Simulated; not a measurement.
## Collinear magnetic orders of GdCd

Wanted: the moments of GdCd and the energy of each order that was tried.

Main program and level: unnamed code; PBEsol with U = 6 eV on Gd f; plane-wave spin-polarised DFT, collinear, default PAW files, self-consistent single point.

## (1) Starting point

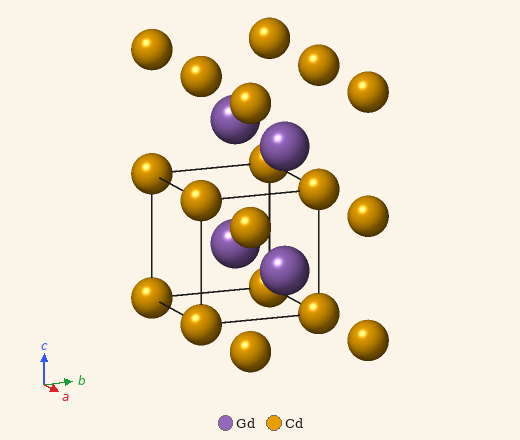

Start, viewed from a free direction; gadolinium purple, cadmium orange. 2×1×2 cells are drawn. Some periodic images of atoms are drawn too.

## (2) Run 1 (ferro +)

The density is converged from the given moments; the state reached depends on that start.

All moments start parallel, the simplest order.

The input, input.yaml:

```yaml
crystal:
  lattice:
    - [3.75958674, 0.0, 0.0]
    - [0.0, 3.75958674, 0.0]
    - [0.0, 0.0, 3.75958674]
  atoms:
    - { symbol: Gd, position: [0.5, 0.5, 0.5], spin: 7.0 }
    - { symbol: Cd, position: [0.0, 0.0, 0.0] }
magnetization:
  spin_polarized: true
kpoints:
  mp_grid: { grid: [10, 10, 10] }
hamiltonian:
  xc: pbesol
  hubbard: { sites: [{ species: Gd, l: f, u_eff: 6.0 }] }
scf:
  occupations: { method: fermi_dirac, width: 0.1 }
  lower_state_search: "off"
checkpoint:
  write: ground.run
  compress: false
  write_wavefunctions: false
  write_every: 100000
```

Run with:

```sh
> dft run input.yaml --threads 2 --pin off --max-ram 5120MiB --backend cpu --events-out ev --progress --plain --runs-dir out
```

Numbers of over 12 decimals in the logs are rounded to 6 here.

The program printed:

```text
Gd: projections on atomic orbitals take those of the free atom [Kr 4d10] 4f7 5s2 5p6 5d1 6s2, of charge +0.00 (hamiltonian.pseudopotentials.projection_atoms); the dataset's partial waves leave at most 2.5e-4 of an orbital's norm unspanned inside its sphere
Cd: projections on atomic orbitals take those of the free atom [Ar 3d10] 4s2 4p6 4d10 5s2, of charge +0.00 (hamiltonian.pseudopotentials.projection_atoms); the dataset's partial waves leave at most 1.3e-5 of an orbital's norm unspanned inside its sphere
Engine: dft, aarch64-unknown-linux-gnu
Pseudopotentials: kind: paw
Pseudopotential: Gd, paw, valence charge 18, recommended cutoff 420 eV (normal), Gd.paw
Pseudopotential: Cd, paw, valence charge 20, recommended cutoff 420 eV (normal), Cd.paw
Functional definition: PBEsol
  exchange = pbesol_x
  correlation = pbesol_c
Crystal: 2 atoms, lattice volume = 53.140 Å³
Basis set: ecut = 420 eV, 1021 PW (Γ)
Bands: 27, of which v1, the nominal top of the filled ones, is band 19 counted from 1 (18 counted from 0)
Symmetry: 48 space group operations
Space group: Pm-3m (ITA 221), of the structure as read, at distance tolerance 3.8e-5 Å
Magnetic group: BNS 221.92 (UNI 1594), of the structure as read, at distance tolerance 3.8e-5 Å
k-points: 56 of 1000
Non-local potential: Gd, projectors of the file, l = 0: 3, l = 1: 2, l = 2: 2, l = 3: 3
Non-local potential: Cd, projectors of the file, l = 0: 3, l = 1: 2, l = 2: 2, l = 3: 1
PAW form: soft (Blöchl's): semilocal exchange-correlation on the pseudo side does not see the compensation charge
PAW frozen core: Gd, regenerated for the run's functional, and the local potential with it (the file was generated under x = pbe(κ = 0.804, μ = 0.219515), c = pbe(β = 0.066725))
PAW frozen core: Cd, regenerated for the run's functional, and the local potential with it (the file was generated under x = pbe(κ = 0.804, μ = 0.219515), c = pbe(β = 0.066725))
PAW one-centre angular grid: Gd, 590 points (default); XC on 64 Gauss nodes
PAW one-centre angular grid: Cd, 590 points (default); XC on 64 Gauss nodes
Initial density: superposition of atomic densities (chi_scale 0.1, normalization cell)
Starting moments: Σ|m| = 7 μB on 1 of 2 sites
Initial wavefunctions: pseudopotential atomic-orbital guess
Functional: x = pbesol(κ = 0.804, μ = 0.123457), c = pbesol(β = 0.046)
SCF iter   1: F=—  HF=-17410.354736 eV  |F-HF|=—  |Δ(HF+E_count)|=         —  Δρ=2.37e-1 (↑1.91e-1 ↓2.37e-1)  dr2=1.75e0  dr2_m=2.21e1  M=7.999 μB ∫|m|=8.009 μB  β_m=1.00  ethr=3.10e-3  ⟨swp⟩=4.9  Hψ=10433  notcnv=0
preconditioner: auto → Kerker (q_TF=auto, 2.580 Å⁻¹)  [metal: Δε(μ)=0.005 eV  Ē_g=12.074 eV  σ=0.100 eV  W_gap=0.01  n_scr=18 (ndim 8)  ℏωp=27.0 eV  f_vac=0.000  D(μ)=0.89/eV (n_scr^D=6)]
spin=Collinear: Kerker preconditioning applied to the charge; magnetization (m = ρ↑ − ρ↓) channel mixes plain (no charge-response kernel on spin).
SCF iter   2: F=—  HF=-17406.354656 eV  |F-HF|=—  |Δ(HF+E_count)|=    4.00e0  Δρ=3.26e-2 (↑1.17e-2 ↓3.26e-2)  dr2=7.24e-1  dr2_m=1.23e-1  M=7.852 μB ∫|m|=7.859 μB  β_m=0.30  ethr=3.10e-3  ⟨swp⟩=2.4  Hψ=6590  notcnv=0  defer=94
SCF iter   3: F=—  HF=-17409.761154 eV  |F-HF|=—  |Δ(HF+E_count)|=    3.41e0  Δρ=1.64e-2 (↑1.45e-2 ↓1.64e-2)  dr2=5.30e-2  dr2_m=1.00e-1  M=7.825 μB ∫|m|=7.830 μB  β_m=1.00  ethr=1.90e-3  ⟨swp⟩=2.4  Hψ=5733  notcnv=0  defer=94
SCF iter   4: F=—  HF=-17410.984910 eV  |F-HF|=—  |Δ(HF+E_count)|=    1.22e0  Δρ=2.64e-3 (↑2.64e-3 ↓2.02e-3)  dr2=1.24e-2  dr2_m=5.06e-4  M=7.773 μB ∫|m|=7.777 μB  β_m=0.30  ethr=1.40e-4  ⟨swp⟩=2.6  Hψ=7082  notcnv=0
SCF iter   5: F=—  HF=-17411.838443 eV  |F-HF|=—  |Δ(HF+E_count)|=   8.54e-1  Δρ=2.47e-3 (↑2.47e-3 ↓2.46e-3)  dr2=5.12e-3  dr2_m=8.65e-4  M=7.767 μB ∫|m|=7.771 μB  β_m=0.30  ethr=3.25e-5  ⟨swp⟩=2.1  Hψ=5380  notcnv=0
SCF iter   6: F=—  HF=-17412.238900 eV  |F-HF|=—  |Δ(HF+E_count)|=   4.00e-1  Δρ=2.32e-3 (↑1.68e-3 ↓2.32e-3)  dr2=2.57e-3  dr2_m=7.57e-4  M=7.763 μB ∫|m|=7.766 μB  β_m=0.30  ethr=1.35e-5  ⟨swp⟩=2.0  Hψ=5104  notcnv=0
Mixer restart at iter 6: flushing history
spin-set hold released at iteration 6 (site moments contracting): the magnetisation degrees of freedom join the quasi-Newton model from the next iteration; the mixer history was flushed
SCF iter   7: F=—  HF=-17412.438923 eV  |F-HF|=—  |Δ(HF+E_count)|=   2.00e-1  Δρ=2.27e-3 (↑1.28e-3 ↓2.27e-3)  dr2=1.96e-3  dr2_m=7.59e-4  M=7.758 μB ∫|m|=7.761 μB  β_m=0.65  ethr=6.75e-6  ⟨swp⟩=2.0  Hψ=5190  notcnv=0
SCF iter   8: F=—  HF=-17412.637398 eV  |F-HF|=—  |Δ(HF+E_count)|=   1.98e-1  Δρ=1.01e-3 (↑1.01e-3 ↓6.85e-4)  dr2=1.36e-4  dr2_m=3.40e-4  M=7.745 μB ∫|m|=7.748 μB  β_m=0.65  ethr=5.15e-6  ⟨swp⟩=2.5  Hψ=5646  notcnv=0
SCF iter   9: F=—  HF=-17412.637329 eV  |F-HF|=—  |Δ(HF+E_count)|=   6.94e-5  Δρ=3.60e-4 (↑1.95e-4 ↓3.60e-4)  dr2=2.63e-5  dr2_m=3.35e-5  M=7.746 μB ∫|m|=7.748 μB  β_m=0.69  ethr=3.58e-7  ⟨swp⟩=2.0  Hψ=5288  notcnv=0
SCF iter  10: F=—  HF=-17412.637354 eV  |F-HF|=—  |Δ(HF+E_count)|=   2.53e-5  Δρ=1.56e-4 (↑1.56e-4 ↓1.14e-4)  dr2=9.99e-6  dr2_m=7.56e-6  M=7.745 μB ∫|m|=7.748 μB  β_m=0.80  ethr=6.92e-8  ⟨swp⟩=2.0  Hψ=4713  notcnv=0
SCF iter  11: F=—  HF=-17412.637359 eV  |F-HF|=—  |Δ(HF+E_count)|=   4.98e-6  Δρ=4.24e-5 (↑4.24e-5 ↓3.47e-5)  dr2=1.61e-6  dr2_m=4.95e-7  M=7.746 μB ∫|m|=7.748 μB  β_m=0.90  ethr=2.63e-8  ⟨swp⟩=2.0  Hψ=4665  notcnv=0
SCF iter  12: F=—  HF=-17412.637360 eV  |F-HF|=—  |Δ(HF+E_count)|=   2.33e-7  Δρ=9.00e-6 (↑9.00e-6 ↓8.83e-6)  dr2=1.30e-7  dr2_m=1.24e-8  M=7.746 μB ∫|m|=7.748 μB  β_m=0.90  ethr=4.24e-9  ⟨swp⟩=2.3  Hψ=4474  notcnv=0
SCF iter  13: F=-17412.637360 eV  HF=-17412.637360 eV  |F-HF|=6.60e-9  |Δ(HF+E_count)|=   1.34e-8  Δρ=2.77e-6 (↑2.24e-6 ↓2.77e-6)  dr2=8.71e-9  dr2_m=5.89e-10  M=7.746 μB ∫|m|=7.749 μB  ethr=2.63e-10  ⟨swp⟩=2.9  Hψ=6123  notcnv=0
SCF 1 converged in 13 iterations: F = -17412.637360 eV  dr2 = 8.71e-9
  greatest PAW one-centre occupation: 1.000 electrons in one spin orbital (limit 2), on the Cd atom at site 1 (counted from 0), in its partial waves of l = 0
SCF converged after 13 iterations
Magnetization: 7.7458 μB (22.8729 up, 15.1271 down)
Absolute magnetization: 7.7497 μB (∫|ρ↑−ρ↓|, with the PAW one-centre terms)
Spin contamination: 0.0126 ħ² per cell (⟨S²⟩ above its minimum at these occupations)
Per-site moments (μB) at R_I (Å): [(7.336040, 1.343058), (0.046592, 1.343058)]
Free energy (F): -17412.637360 eV
Harris-Foulkes:  -17412.637360 eV  (|F-HF|=6.60e-9)
Internal energy: -17412.592748 eV  (E = F + TS)
E sigma→0 (E₀):  -17412.615054 eV
Entropy (-TS):   -0.044612 eV (-22.306 meV/atom)
Fermi energy:    13.411198 eV
--- Per-component energies (eV) ---
  E_band       = -450.424014
  E_kinetic    = 909.577136
  E_local      = -5134.594800  (includes V_loc(G=0)·N_el)
  E_nonlocal   = 321.946651
  E_hartree    = 2293.960494
  E_xc         = -408.481758
  E_vxc        = -475.220524  (∫ρ·V_xc dr)
  E_hubbard    = 0.037578  (on-site DFT+U / exact-exchange correction)
  E_vhub       = -20.948314  (the Hubbard potential's part of the band-sum identity)
  E_paw        = -10356.382526  (= ΣΔE_a)
  E_vpaw       = -639.109968  (= ΣTr[D̂ρ^β])
  E_aug_tail   = 0.000013  (compensation charges beyond the density's cutoff)
  E_ewald      = -5039.658665
  E_core_change = 1.003131  (= ΣΔE_core)
  E_smearing   = -0.044612  (= −TS)
  E_closure    = 0.000000  (closes the sum)
  Σ components = -17412.637360   (vs F -17412.637360, Δ=0.00e0)
Occupation matrices written to <dir>
```

Wall time 5.5 s (2 threads of Arm Neoverse V2, shared host); peak memory 0.43 GiB; 11 s of CPU time.

Site moment by atom:

```
atom  site moment (μB)
 Gd1              7.34
 Cd2              0.05
```

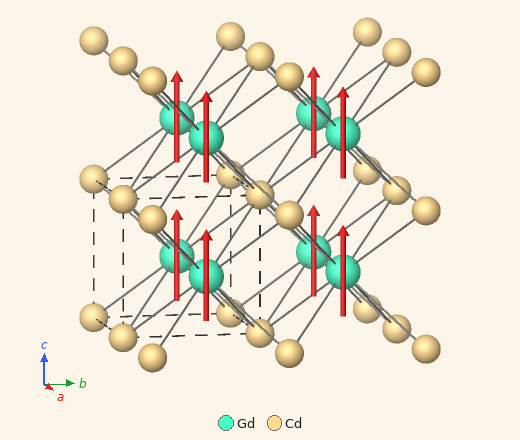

Site moment as arrows, the longest 7.34 μB. Up and down stand for the sign. Arrows give size and sign along the axis of quantisation, drawn up and down the page. 2×2×2 cells are drawn. Some periodic images of atoms are drawn too.

The run ends ferromagnetic, with moments up to 7.34 μB.

## (3) Order 2, typed as antiferro q=(0,1/2,1/2) +−

Wavevectors q are in fractions of the reciprocal vectors of the first cell as typed.

Now an order with opposed moments, at the same cutoff and smearing.

The cell is doubled to 4 atoms to hold this order.

input.yaml, the sections that differ from step 2:

```yaml
crystal:
  lattice:
    - [3.75958674, 0.0, 0.0]
    - [0.0, 7.51917348, 0.0]
    - [0.0, 3.75958674, 3.75958674]
  atoms:
    - { symbol: Gd, position: [0.5, 0.0, 0.5], spin: 7.0 }
    - { symbol: Gd, position: [0.5, 0.5, 0.5], spin: -7.0 }
    - { symbol: Cd, position: [0.0, 0.0, 0.0] }
    - { symbol: Cd, position: [0.0, 0.5, 0.0] }
kpoints:
  mp_grid: { grid: [10, 5, 10] }
# magnetization, hamiltonian, scf, checkpoint: as in step 2
```

The program printed:

```text
[...]
Crystal: 4 atoms, lattice volume = 106.280 Å³
Basis set: ecut = 420 eV, 2045 PW (Γ)
Bands: 54, of which v1, the nominal top of the filled ones, is band 38 counted from 1 (37 counted from 0)
Symmetry: 16 space group operations
[...]
k-points: 72 of 500
[...]
Starting moments: Σ|m| = 14 μB on 2 of 4 sites
Starting magnetic order: antiferromagnet; a translation exchanges its spin sublattices: spin-degenerate at every k-point
[...]
SCF iter   1: F=—  HF=-34820.700772 eV  |F-HF|=—  |Δ(HF+E_count)|=         —  Δρ=2.15e-1 (↑2.15e-1 ↓2.15e-1)  dr2=3.48e0  dr2_m=4.42e1  M=0.000 μB ∫|m|=15.717 μB  β_m=1.00  ethr=3.10e-3  ⟨swp⟩=5.1  Hψ=12508  notcnv=0  defer=41
[...]
SCF iter  21: F=-34825.176683 eV  HF=-34825.176683 eV  |F-HF|=1.78e-9  |Δ(HF+E_count)|=   2.26e-8  Δρ=6.84e-7 (↑6.84e-7 ↓6.84e-7)  dr2=3.78e-9  dr2_m=4.30e-11  M=0.000 μB ∫|m|=15.142 μB  ethr=1.03e-10  ⟨swp⟩=1.0  Hψ=10128  notcnv=0
SCF 1 converged in 21 iterations: F = -34825.176683 eV  dr2 = 3.78e-9
[...]
SCF converged after 21 iterations
an eigenvalue changed by more than its tolerance at an iteration that met the thresholds in force, so the SCF went on 1 time: the last check found none over its tolerance
Magnetization: 0.0000 μB (38.0000 up, 38.0000 down)
Absolute magnetization: 15.1495 μB (∫|ρ↑−ρ↓|, with the PAW one-centre terms)
[...]
Per-site moments (μB) at R_I (Å): [(7.269609, 1.343058), (-7.269609, 1.343058), (1.9636293251161976e-16, 1.343058), (-1.9740165869544606e-16, 1.343058)]
Free energy (F): -34825.176683 eV
[...]
Internal energy: -34825.015415 eV  (E = F + TS)
E sigma→0 (E₀):  -34825.096049 eV
Entropy (-TS):   -0.161268 eV (-40.317 meV/atom)
Fermi energy:    13.469001 eV
[...]
Occupation matrices written to <dir>
```

Run time: 29 s. Hardware: 2 threads; peak memory 0.87 GiB; 55 s of CPU time.

Site moment by atom:

```csv
atom,site moment (μB)
Gd1,7.27
Gd2,-7.27
Cd3,0.00
Cd4,0.00
```

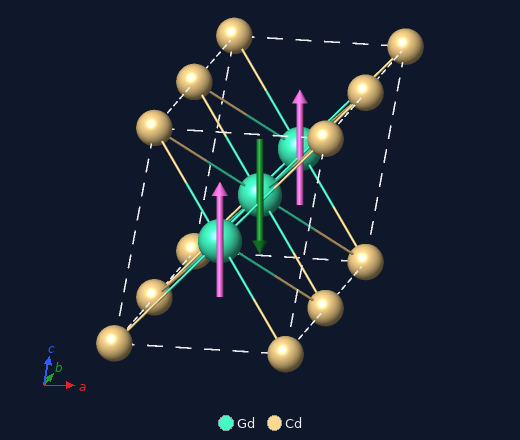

Site moment as arrows, the longest 7.27 μB. Up and down stand for the sign. Arrows give size and sign along the axis of quantisation, drawn up and down the page. The two directions have two colours. Some periodic images of atoms are drawn too.

The run ends antiferromagnetic, with moments up to 7.27 μB, 24.5 meV an atom above the first run in free energy.

## (4) Start 3: antiferro q=(1/2,1/2,1/2) +−

A self-consistent run from these starting moments shows which magnetic state they lead to.

The cell is doubled to 4 atoms to hold this order.

This run holds the same structure in another cell (a 3.760 → 7.519 Å, b 7.519 → 5.317 Å, α 45.0 → 60.0°, β 90.0 → 45.0°, γ 90.0 → 45.0°).

input.yaml, the sections that differ from step 3:

```yaml
crystal:
  lattice:
    - [7.51917348, 0.0, 0.0]
    - [3.75958674, 3.75958674, 0.0]
    - [3.75958674, 0.0, 3.75958674]
  atoms:
    - { symbol: Gd, position: [0.75, 0.5, 0.5], spin: 7.0 }
    - { symbol: Gd, position: [0.25, 0.5, 0.5], spin: -7.0 }
    - { symbol: Cd, position: [0.0, 0.0, 0.0] }
    - { symbol: Cd, position: [0.5, 0.0, 0.0] }
kpoints:
  mp_grid: { grid: [5, 10, 10] }
# magnetization, hamiltonian, scf, checkpoint: as in step 3
```

The program printed:

```text
[...]
Crystal: 4 atoms, lattice volume = 106.280 Å³
Basis set: ecut = 420 eV, 2085 PW (Γ)
Bands: 54, of which v1, the nominal top of the filled ones, is band 38 counted from 1 (37 counted from 0)
[... 1 set-up line left out ...]
[...]
k-points: 28 of 500
[...]
Starting moments: Σ|m| = 14 μB on 2 of 4 sites
[...]
Per-site moments (μB) at R_I (Å): [(7.182649, 1.343058), (-7.182649, 1.343058), (-7.238401003855898e-16, 1.343058), (8.131871268021854e-16, 1.343058)]
Free energy (F): -34825.126961 eV
[...]
Internal energy: -34824.968033 eV  (E = F + TS)
E sigma→0 (E₀):  -34825.047497 eV
Entropy (-TS):   -0.158928 eV (-39.732 meV/atom)
Fermi energy:    13.474582 eV
[...]
Occupation matrices written to <dir>
[key lines of the parts left out:]
SCF converged after 16 iterations
Magnetization: 0.0000 μB (38.0000 up, 38.0000 down)
```

Run time: 7.9 s. Hardware: 2 threads; peak memory 0.59 GiB.

Site moment by atom:

| atom | site moment (μB) |
| --- | --- |
| Gd1 | 7.18 |
| Gd2 | -7.18 |
| Cd3 | 0.00 |
| Cd4 | 0.00 |

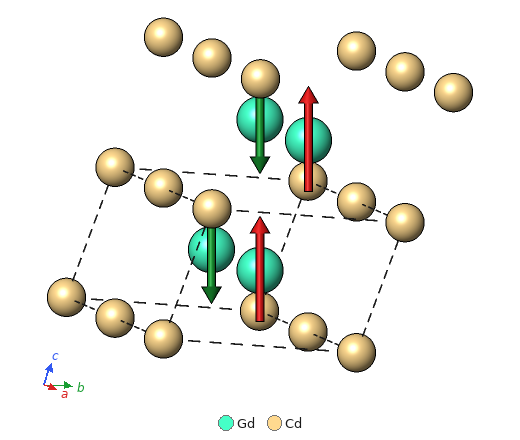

Site moment as arrows, the longest 7.18 μB. Up and down stand for the sign. Arrows give size and sign along the axis of quantisation, drawn up and down the page. The two directions have two colours. 1×1×2 cells are drawn. Some periodic images of atoms are drawn too.

The run ends antiferromagnetic, with moments up to 7.18 μB, 36.9 meV an atom above the first run in free energy.

## (5) Order 4, typed as antiferro q=(0,0,1/2) +−

The cell is doubled to 4 atoms to hold this order.

This run holds the same structure in another cell (a 7.519 → 3.760 Å, b 5.317 → 3.760 Å, c 5.317 → 7.519 Å, α 60.0 → 90.0°, β 45.0 → 90.0°, γ 45.0 → 90.0°).

input.yaml, the sections that differ from step 4:

```yaml
crystal:
  lattice:
    - [3.75958674, 0.0, 0.0]
    - [0.0, 3.75958674, 0.0]
    - [0.0, 0.0, 7.51917348]
  atoms:
    - { symbol: Gd, position: [0.5, 0.5, 0.25], spin: 7.0 }
    - { symbol: Gd, position: [0.5, 0.5, 0.75], spin: -7.0 }
    - { symbol: Cd, position: [0.0, 0.0, 0.0] }
    - { symbol: Cd, position: [0.0, 0.0, 0.5] }
kpoints:
  mp_grid: { grid: [10, 10, 5] }
# magnetization, hamiltonian, scf, checkpoint: as in step 4
```

The program printed:

```text
[...]
Crystal: 4 atoms, lattice volume = 106.280 Å³
Basis set: ecut = 420 eV, 2065 PW (Γ)
Bands: 54, of which v1, the nominal top of the filled ones, is band 38 counted from 1 (37 counted from 0)
[... 1 set-up line left out ...]
[...]
k-points: 63 of 500
[...]
Starting moments: Σ|m| = 14 μB on 2 of 4 sites
[...]
Per-site moments (μB) at R_I (Å): [(7.276863, 1.343058), (-7.276863, 1.343058), (4.297303974277774e-16, 1.343058), (-5.030561047073106e-16, 1.343058)]
Free energy (F): -34825.203617 eV
[...]
Internal energy: -34825.062762 eV  (E = F + TS)
E sigma→0 (E₀):  -34825.133190 eV
Entropy (-TS):   -0.140855 eV (-35.214 meV/atom)
Fermi energy:    13.438576 eV
[...]
Occupation matrices written to <dir>
[key lines of the parts left out:]
SCF converged after 20 iterations
Magnetization: 0.0000 μB (38.0000 up, 38.0000 down)
```

The job ended after 20 s (2 threads; peak memory 0.81 GiB).

The run ends antiferromagnetic, with moments up to 7.28 μB, 17.8 meV an atom above the first run in free energy.

## (6) Ranking

Lowest of the starts tried; no proof of the ground state. Ranking, by row:

```
                 typed order        final state  order kept  energy over the lowest (meV an atom)  energy (meV a magnetic atom)  largest moment (μB)  net moment (μB a cell)  atoms
                     ferro +      ferromagnetic         yes                                     0                             0                7.336                   7.746      2
    antiferro q=(0,0,1/2) +-  antiferromagnetic         yes                                 17.78                         35.55                7.277                       0      4
  antiferro q=(0,1/2,1/2) +-  antiferromagnetic         yes                                 24.51                         49.02                 7.27                       0      4
antiferro q=(1/2,1/2,1/2) +-  antiferromagnetic         yes                                 36.94                         73.88                7.183                       0      4
```

## (7) Against a Heisenberg model

Couplings from a run on the lowest state (constrained moments), for some of the shells:

```csv
pair,distance (Å),mean J (meV),range within the shell (meV)
Gd–Gd,3.76,2.80,0
Gd–Gd,5.32,-0.258,0
Gd–Gd,6.51,0.357,0
Gd–Gd,7.52,0.0873,0
Gd–Gd,8.41,0.119,0
Gd–Gd,9.21,0.0607,0
Gd–Gd,10.63,0.168,0
```

With E = −Σ J e·e over ordered pairs, summed pair by pair out to 11.28 Å, the orders cost (meV a magnetic atom):

```
                 typed order  self-consistent  from the couplings
                     ferro +              0.0                 0.0
    antiferro q=(0,0,1/2) +-             35.6                16.6
  antiferro q=(0,1/2,1/2) +-             49.0                24.0
antiferro q=(1/2,1/2,1/2) +-             73.9                44.9
```

## (8) Outcome

| Property | Result |
| --- | --- |
| lowest state found | ferromagnetic (typed ferro +) |
| largest site moment in that state | 7.34 μB |
| net moment a cell in that state | 7.75 μB |
| next state | antiferromagnetic, 35.6 meV a magnetic atom higher |

What this shows: Of the runs that finished, the ferromagnetic state from the start «ferro +» lies lowest, with moments up to 7.34 μB, 36 meV a magnetic atom below the next, an antiferromagnetic state. The moments on Gd change by no more than 3 % between the orders, so they keep their size. The couplings rank the orders as the self-consistent runs do; the largest miss is 28.9 meV, on an order at 73.9 meV. These are free energies at a smearing of 0.1 eV.

**Limits.** Only free energies at a smearing of 0.1 eV are compared; with states at the Fermi level the differences shift at zero width. Only the starts of this study were tried; further patterns, canted and longer-period orders are not in the ranking. The cell is a computed entry of a database, at its computed volume; whether it is the phase that this substance takes at low temperature was not checked, so the results belong to this structure alone. The program's own search for lower states was off in the run that this rests on. The 4f shell is half filled, so it carries no orbital moment to first order.

[Logs and program files are shortened in this print: banners, set-up blocks, solver, clock and traceback lines can be left out without a mark of their own.]

[Logs are printed without paths, hosts, clocks, repeated set-up lines and the standing remarks that a program may print on its own settings, such as how far it seeks lower states.]

[Hosts, paths, dates, database ids (printed as entryN), source tags and the programs' standing remarks are cut or masked in the printed files.]

[Where a cell is said to come from a database of computed structures, the database is the Materials Project.]
